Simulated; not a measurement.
**Single-point calculation of Hg$_{4}$I$_{7}$**

The run: single-point calculation of Hg$_{4}$I$_{7}$ (P1, 11 atoms in the cell). Method and program: DFT PBE, scalar-relativistic, plane waves, PAW, no spin polarisation.

The structure derives from a Materials Project entry. Figures and captions count atoms from 1; the log counts them from 0 in places.

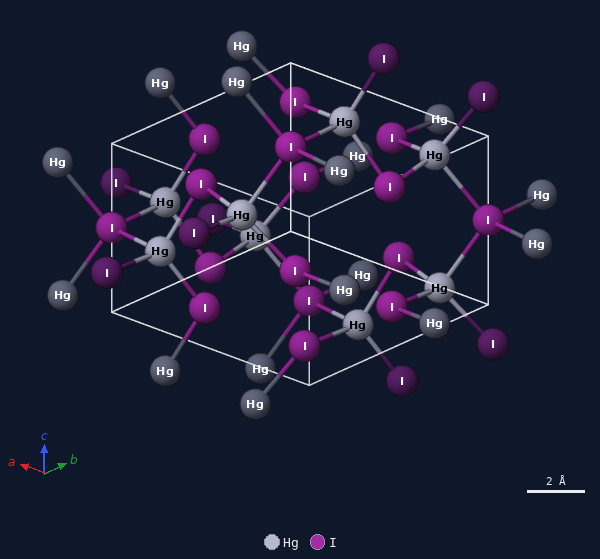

Figure 1. The structure (ball-and-stick view of the cell of the calculation, seen at an oblique angle; neighbours outside the cell are drawn fainter). Near neighbours in the crystal (not all of them lie inside the picture): Hg has 4 I at 2.75 to 3.14 Å; I has 2 Hg at 2.75 to 2.88 Å; I has 4 Hg at 3.14 Å.

**Input**
```yaml
crystal:
  lattice:
    - [9.512547, 0.0, 0.0]
    - [0.0, 9.512547, 0.0]
    - [0.0, 0.0, 6.583887]
  atoms:
    - { symbol: Hg, position: [0.0, 0.272176, 0.229953] }
    - { symbol: Hg, position: [0.727824, 0.0, 0.770047] }
    - { symbol: Hg, position: [0.272176, 0.0, 0.770047] }
    - { symbol: Hg, position: [0.0, 0.727824, 0.229953] }
    - { symbol: I, position: [0.256148, 0.256148, 0.0] }
    - { symbol: I, position: [0.743852, 0.743852, 0.0] }
    - { symbol: I, position: [0.5, 0.0, 0.481124] }
    - { symbol: I, position: [0.0, 0.5, 0.518876] }
    - { symbol: I, position: [0.0, 0.0, 0.5] }
    - { symbol: I, position: [0.7546676396, 0.2484980374, 0.0123572652] }
    - { symbol: I, position: [0.256148, 0.743852, 0.0] }
basis:
  ecutwfc: 420
  fft_grid_basis: typed
kpoints:
  mp_grid: { grid: [4, 4, 4] }
hamiltonian:
  xc: pbe
  pseudopotentials: { kind: paw }
scf:
  occupations: { method: gaussian, width: 0.05 }
output:
  forces: true
  stress: true
  eigenvalues: true
  bader: true
  write_density: true
  volumetric_format: npy
```

Run on 4 threads of Arm Neoverse N1, 98 GiB of memory available, shared host.

Launched with:
```bash
dft run input.yaml --threads 4 --pin off --max-ram 8192MiB --backend cpu --events-out ev --progress --plain --runs-dir out
```

**Output**
```
Engine: dft, aarch64-unknown-linux-gnu
Pseudopotentials: kind: paw
Pseudopotential: Hg, paw, valence charge 20, recommended cutoff 420 eV (normal), Hg.paw
Pseudopotential: I, paw, valence charge 17, recommended cutoff 420 eV (normal), I.paw
Functional definition: PBE
  parameter kappa = 0.804
  parameter beta = 0.06672455060314922
  exchange = pbe_x(kappa = kappa, mu = beta*pi^2/3)
  correlation = pbe_c(beta = beta)
Crystal: 11 atoms, lattice volume = 595.766 Å³
Basis set: ecut = 420 eV, 11639 PW (Γ), exchange–correlation on 128×128×90 points (8 copies of the dense FFT grid, shifted against one another)
Bands: 120, of which v1, the nominal top of the filled ones, is band 100 counted from 1 (99 counted from 0)
Symmetry: 1 space group operations
Space group: P1 (ITA 1), of the structure as read, at distance tolerance 8.4e-5 Å
k-points: 36 of 64 (time reversal used)
Non-local potential: Hg, projectors of the file, l = 0: 3, l = 1: 2, l = 2: 2, l = 3: 1
Non-local potential: I, projectors of the file, l = 0: 2, l = 1: 2, l = 2: 2, l = 3: 2
PAW form: soft (Blöchl's): semilocal exchange-correlation on the pseudo side does not see the compensation charge
PAW one-centre angular grid: Hg, 590 points (default); XC on 64 Gauss nodes
PAW one-centre angular grid: I, 590 points (default); XC on 64 Gauss nodes
Initial density: superposition of atomic densities (neutral atoms: chi_scale 0, normalization atom), corrected by the library's trained network
Initial wavefunctions: pseudopotential atomic-orbital guess
Functional: x = pbe(κ = 0.804, μ = 0.2195149727645171), c = pbe(β = 0.06672455060314922)
SCF iter   1: F=—  HF=-107846.662888 eV  |F-HF|=—  |Δ(HF+E_count)|=         —  Δρ=2.13e-3  dr2=4.72e-2  ethr=1.77e-3  ⟨swp⟩=8.1  Hψ=18573  notcnv=0  defer=197
preconditioner: auto → LDOS  [metal: Δε(μ)=0.040 eV  Ē_g=10.225 eV  σ=0.050 eV  W_gap=0.41  n_scr=112 (ndim 8)  ℏωp=15.0 eV  f_vac=0.352  D(μ)=4.80/eV (n_scr^D=18)  β→1.0]
SCF iter   2: F=—  HF=-107846.663807 eV  |F-HF|=—  |Δ(HF+E_count)|=   9.19e-4  Δρ=1.68e-3  dr2=3.07e-2  ethr=2.37e-5  ⟨swp⟩=3.0  Hψ=8185  notcnv=0  defer=531
SCF iter   3: F=—  HF=-107846.656294 eV  |F-HF|=—  |Δ(HF+E_count)|=   7.51e-3  Δρ=5.39e-4  dr2=4.44e-3  ethr=1.54e-5  ⟨swp⟩=2.0  Hψ=6812  notcnv=0  defer=531
SCF iter   4: F=—  HF=-107846.655313 eV  |F-HF|=—  |Δ(HF+E_count)|=   9.81e-4  Δρ=1.88e-4  dr2=4.38e-4  ethr=2.23e-6  ⟨swp⟩=2.0  Hψ=6581  notcnv=0  defer=531
SCF iter   5: F=—  HF=-107846.655235 eV  |F-HF|=—  |Δ(HF+E_count)|=   7.75e-5  Δρ=7.76e-5  dr2=4.94e-5  ethr=2.20e-7  ⟨swp⟩=2.0  Hψ=6295  notcnv=0  defer=531
SCF iter   6: F=—  HF=-107846.655419 eV  |F-HF|=—  |Δ(HF+E_count)|=   1.84e-4  Δρ=2.50e-5  dr2=6.23e-6  ethr=2.48e-8  ⟨swp⟩=2.0  Hψ=7261  notcnv=0  defer=531
SCF iter   7: F=—  HF=-107846.655418 eV  |F-HF|=—  |Δ(HF+E_count)|=   6.05e-7  Δρ=7.87e-6  dr2=6.96e-7  ethr=3.13e-9  ⟨swp⟩=2.0  Hψ=6298  notcnv=0  defer=531
SCF iter   8: F=—  HF=-107846.655418 eV  |F-HF|=—  |Δ(HF+E_count)|=   9.53e-8  Δρ=3.24e-6  dr2=1.25e-7  ethr=3.50e-10  ⟨swp⟩=2.0  Hψ=6633  notcnv=0  defer=531
SCF iter   9: F=-107846.655418 eV  HF=-107846.655418 eV  |F-HF|=6.02e-9  |Δ(HF+E_count)|=   2.29e-8  Δρ=8.89e-7  dr2=8.79e-9  ethr=5.03e-11  ⟨swp⟩=14.4  Hψ=22409  notcnv=0
SCF 1 converged in 9 iterations: F = -107846.655418 eV  dr2 = 8.79e-9
  greatest PAW one-centre occupation: 1.000 electrons in one spin orbital (limit 2), on the Hg atom at site 0 (counted from 0), in its partial waves of l = 0
```

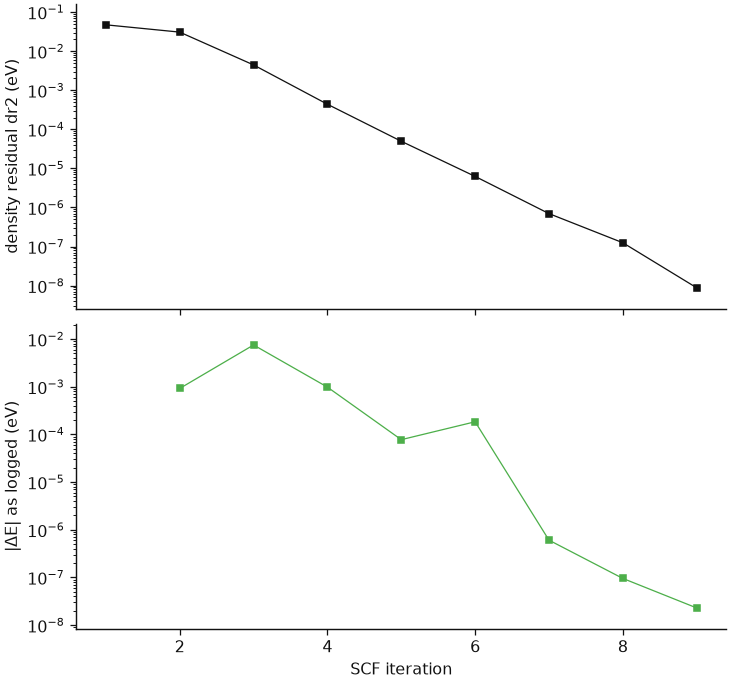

Figure 2. Convergence of the self-consistent field: density residual dr2 and size of the energy change against the SCF iteration. The residual falls at every step.

```
SCF converged after 9 iterations
Free energy (F): -107846.655418 eV
Harris-Foulkes:  -107846.655418 eV  (|F-HF|=6.02e-9)
Internal energy: -107846.649542 eV  (E = F + TS)
E sigma→0 (E₀):  -107846.652480 eV
Entropy (-TS):   -0.005876 eV (-0.534 meV/atom)
Fermi energy:    3.961293 eV
--- Per-component energies (eV) ---
  E_band       = -5464.539021
  E_kinetic    = 3727.394699
  E_local      = -38124.961858  (includes V_loc(G=0)·N_el)
  E_nonlocal   = -344.588746
  E_hartree    = 17945.473947
  E_xc         = -1770.294529
  E_vxc        = -1938.107167  (∫ρ·V_xc dr)
  E_paw        = -73488.786759  (= ΣΔE_a)
  E_vpaw       = -4675.230671  (= ΣTr[D̂ρ^β])
  E_aug_tail   = 0.003636  (compensation charges beyond the density's cutoff)
  E_ewald      = -15790.889932
  E_smearing   = -0.005876  (= −TS)
  E_closure    = -0.000000  (closes the sum)
  Σ components = -107846.655418   (vs F -107846.655418, Δ=0.00e0)
--- Forces (eV/Å), atoms counted from 1 ---
  atom   1  Hg     0.38371536     0.00794400     0.23844948
  atom   2  Hg     0.04008653    -0.08589620    -0.10686364
  atom   3  Hg    -0.04449094    -0.00689809    -0.03573729
  atom   4  Hg    -0.01042767     0.04252571     0.01064380
  atom   5  I     -0.02164997    -0.02223179     0.02632145
  atom   6  I      0.04895669     0.00119342     0.02785774
  atom   7  I     -0.01230381     0.01386360     0.04690230
  atom   8  I      0.02138133    -0.03271668    -0.03028743
  atom   9  I      0.03453872    -0.02019320     0.02289623
  atom  10  I     -0.40613318     0.06141483    -0.19786402
  atom  11  I     -0.03367865     0.04097598    -0.00234751
  max |Σ_I F_I| component: 2.89e-5 eV/Å
--- Stress (GPa, compression-positive) ---
        0.254688       0.015018       0.177497
        0.015018       0.051446       0.007302
        0.177497       0.007302       0.053885
  P = ⅓ Tr σ = 0.1200 GPa (1.200 kbar)
--- Band table (eV; the first three rows and the last of 36) ---
  k-point 0: bands = ["-111.3619", "-111.2582", "-111.2521", "-111.2512", "-59.8499", "-59.8244", "-59.8202", "-59.7308", "-59.7262", "-59.7251", "-59.7245", "-59.7229", "-59.7204", "-59.7181", "-59.7166", "-59.7150", "-41.9364", "-41.9363", "-41.9250", "-41.9235", "-41.9198", "-41.8001", "-41.7826", "-41.6929", "-41.6692", "-41.6685", "-41.6573", "-41.6565", "-41.6470", "-41.6342", "-41.6096", "-41.6074", "-41.6074", "-41.6055", "-41.5869", "-41.5761", "-41.5626", "-41.5610", "-41.5412", "-41.4883", "-41.4860", "-41.4755", "-41.4729", "-41.4615", "-41.4588", "-41.4505", "-41.4388", "-41.4386", "-41.4374", "-41.4135", "-41.4128", "-9.5365", "-9.3532", "-9.2245", "-9.1534", "-9.1059", "-9.0887", "-9.0326", "-3.6876", "-3.5786", "-3.5389", "-3.4910", "-3.4432", "-3.4018", "-3.3596", "-3.3403", "-3.2784", "-3.2728", "-3.2669", "-3.2546", "-3.2401", "-3.2281", "-3.1740", "-3.1699", "-3.1441", "-3.1331", "-3.1127", "-3.1089", "-1.8061", "-1.6429", "-1.5988", "-0.7080", "0.5273", "0.5574", "0.5740", "0.7495", "0.8290", "0.9372", "0.9651", "0.9805", "1.3170", "1.3624", "1.5408", "1.5440", "1.6774", "1.8478", "2.0132", "2.0263", "2.0417", "3.4793", "4.3708", "4.4220", "4.5690", "6.0551", "7.0011", "7.0980", "7.8294", "8.0018", "8.1431", "8.1943", "8.2567", "8.3148", "8.3383", "8.8813", "8.9251", "9.4218", "9.5145", "9.8007", "9.8366", "9.8908"]
  k-point 1: bands = ["-111.3619", "-111.2582", "-111.2521", "-111.2512", "-59.8499", "-59.8244", "-59.8202", "-59.7308", "-59.7262", "-59.7251", "-59.7245", "-59.7229", "-59.7204", "-59.7181", "-59.7166", "-59.7150", "-41.9364", "-41.9363", "-41.9250", "-41.9235", "-41.9198", "-41.8001", "-41.7826", "-41.6929", "-41.6692", "-41.6685", "-41.6573", "-41.6565", "-41.6470", "-41.6342", "-41.6096", "-41.6074", "-41.6074", "-41.6055", "-41.5869", "-41.5761", "-41.5626", "-41.5610", "-41.5412", "-41.4883", "-41.4860", "-41.4755", "-41.4729", "-41.4615", "-41.4588", "-41.4505", "-41.4388", "-41.4386", "-41.4374", "-41.4135", "-41.4128", "-9.5087", "-9.3646", "-9.2189", "-9.1524", "-9.1036", "-9.0886", "-9.0565", "-3.6868", "-3.5772", "-3.5328", "-3.4934", "-3.4565", "-3.4178", "-3.3526", "-3.3413", "-3.2964", "-3.2608", "-3.2539", "-3.2371", "-3.2327", "-3.2265", "-3.1729", "-3.1629", "-3.1352", "-3.1330", "-3.1089", "-3.0968", "-1.7778", "-1.6728", "-1.6523", "-0.9660", "0.5049", "0.5179", "0.5970", "0.7655", "0.8223", "0.9632", "0.9924", "1.3164", "1.3286", "1.3439", "1.6641", "1.6734", "1.6947", "1.7029", "1.8526", "1.9447", "1.9536", "3.7174", "4.3047", "4.3390", "4.4534", "6.4096", "7.2216", "7.4045", "7.4853", "7.9662", "8.2699", "8.3098", "8.5003", "8.5354", "8.5833", "8.9324", "9.0002", "9.2985", "9.6954", "9.8704", "9.9027", "10.0589"]
  k-point 2: bands = ["-111.3619", "-111.2582", "-111.2521", "-111.2512", "-59.8499", "-59.8244", "-59.8202", "-59.7308", "-59.7262", "-59.7251", "-59.7245", "-59.7229", "-59.7204", "-59.7181", "-59.7166", "-59.7150", "-41.9364", "-41.9363", "-41.9250", "-41.9235", "-41.9198", "-41.8001", "-41.7826", "-41.6929", "-41.6692", "-41.6685", "-41.6573", "-41.6565", "-41.6470", "-41.6342", "-41.6096", "-41.6074", "-41.6074", "-41.6055", "-41.5869", "-41.5761", "-41.5626", "-41.5610", "-41.5412", "-41.4883", "-41.4860", "-41.4755", "-41.4729", "-41.4615", "-41.4588", "-41.4505", "-41.4388", "-41.4386", "-41.4374", "-41.4135", "-41.4128", "-9.4711", "-9.3849", "-9.2112", "-9.1512", "-9.0955", "-9.0945", "-9.0831", "-3.6858", "-3.5757", "-3.5239", "-3.4952", "-3.4697", "-3.4301", "-3.3590", "-3.3478", "-3.2995", "-3.2625", "-3.2459", "-3.2297", "-3.2158", "-3.2026", "-3.1693", "-3.1628", "-3.1368", "-3.1290", "-3.1049", "-3.0755", "-1.7914", "-1.7082", "-1.6347", "-1.2036", "0.4855", "0.4972", "0.5547", "0.7144", "1.0034", "1.0329", "1.1279", "1.2830", "1.3040", "1.3102", "1.6339", "1.6851", "1.6990", "1.7112", "1.8593", "1.9621", "1.9837", "3.8927", "4.0890", "4.2895", "4.3779", "6.8028", "7.3282", "7.6059", "7.9038", "8.2827", "8.4033", "8.4264", "8.4942", "8.7107", "8.8772", "8.9117", "8.9505", "9.0837", "9.4349", "9.7628", "9.7735", "10.0887"]
  k-point 35: bands = ["-111.3619", "-111.2582", "-111.2521", "-111.2512", "-59.8499", "-59.8244", "-59.8202", "-59.7308", "-59.7262", "-59.7251", "-59.7245", "-59.7229", "-59.7204", "-59.7181", "-59.7166", "-59.7150", "-41.9364", "-41.9363", "-41.9250", "-41.9235", "-41.9198", "-41.8001", "-41.7826", "-41.6929", "-41.6692", "-41.6685", "-41.6573", "-41.6565", "-41.6470", "-41.6342", "-41.6096", "-41.6074", "-41.6074", "-41.6055", "-41.5869", "-41.5761", "-41.5626", "-41.5610", "-41.5412", "-41.4883", "-41.4860", "-41.4755", "-41.4729", "-41.4615", "-41.4588", "-41.4505", "-41.4388", "-41.4386", "-41.4374", "-41.4135", "-41.4128", "-9.4617", "-9.3701", "-9.1806", "-9.1654", "-9.1330", "-9.0959", "-9.0907", "-3.6841", "-3.5771", "-3.5150", "-3.4928", "-3.4901", "-3.3792", "-3.3421", "-3.3016", "-3.2981", "-3.2899", "-3.2490", "-3.2384", "-3.2273", "-3.2016", "-3.1929", "-3.1728", "-3.1644", "-3.1624", "-3.1493", "-3.1239", "-1.6067", "-1.5122", "-1.4379", "-1.2273", "0.3421", "0.4989", "0.5473", "0.5714", "0.8086", "0.9677", "0.9985", "1.1472", "1.3743", "1.3932", "1.4087", "1.4457", "1.7083", "1.7486", "1.7813", "1.8797", "1.9852", "4.3581", "4.4666", "4.5130", "4.6853", "7.6359", "7.6511", "7.7874", "8.0195", "8.1291", "8.2908", "8.3076", "8.4037", "8.4640", "8.5609", "8.6848", "8.7713", "8.9975", "9.3129", "9.3431", "9.5628", "9.9593"]
--- Bader charges: 11 sites ---
  site symbol  charge [e]  shift [e]
     0     Hg      0.3490     0.0002
     1     Hg      0.3363     0.0000
     2     Hg      0.3462     0.0000
     3     Hg      0.3457     0.0000
     4      I     -0.1998     0.0000
     5      I     -0.1976     0.0000
     6      I     -0.1928     0.0000
     7      I     -0.1973     0.0000
     8      I     -0.2300     0.0000
     9      I     -0.1657     0.0002
    10      I     -0.1940     0.0000
  estimated error of the sums over rays = 3.5e-4 e
```

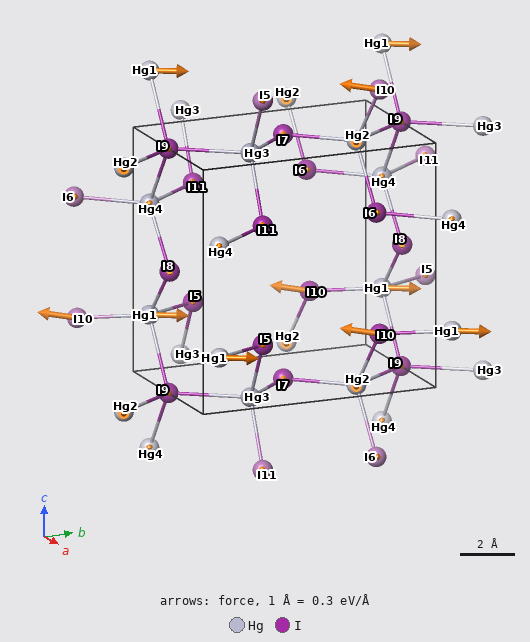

Figure 3. Forces on the atoms as orange arrows (ball-and-stick view of the cell of the calculation, set on other vectors, seen slightly off an axis; neighbours outside the cell are drawn fainter; atoms are numbered from 1 in the order of the input). The largest act on I10 (0.46 eV/Å); Hg1 (0.45 eV/Å); Hg2 (0.14 eV/Å). The geometry is not a stationary point of this energy.

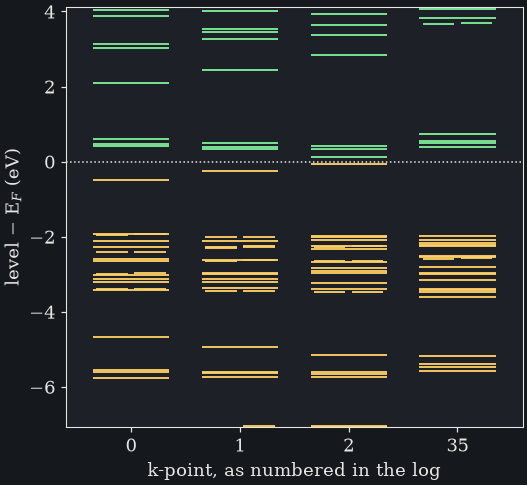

Figure 4. Kohn–Sham levels near the Fermi level (dotted) at the few k-points that the log prints; levels within 0.02 eV of each other stand side by side. The system is metallic on the full mesh.

**Key numbers**

| quantity | value |
| --- | --- |
| outcome | converged |
| space group (tolerance 0.01 Å) | P1 (1) |
| electrons treated | 199 |
| free energy | −107846.6554 eV |
| Fermi energy | 3.961 eV |
| gap on the k-point mesh | none (metallic) |
| pressure | 0.12 GPa |
| largest force (length of the vector) | 0.456 eV/Å |
| wall time | 2.5 min (CPU time 9.9 min) |
| peak memory | 2.5 GiB |

Spin–orbit coupling is left out, which matters for Hg. The cell holds an odd number of electrons but the run has no spin polarisation, so it comes out as a metal.
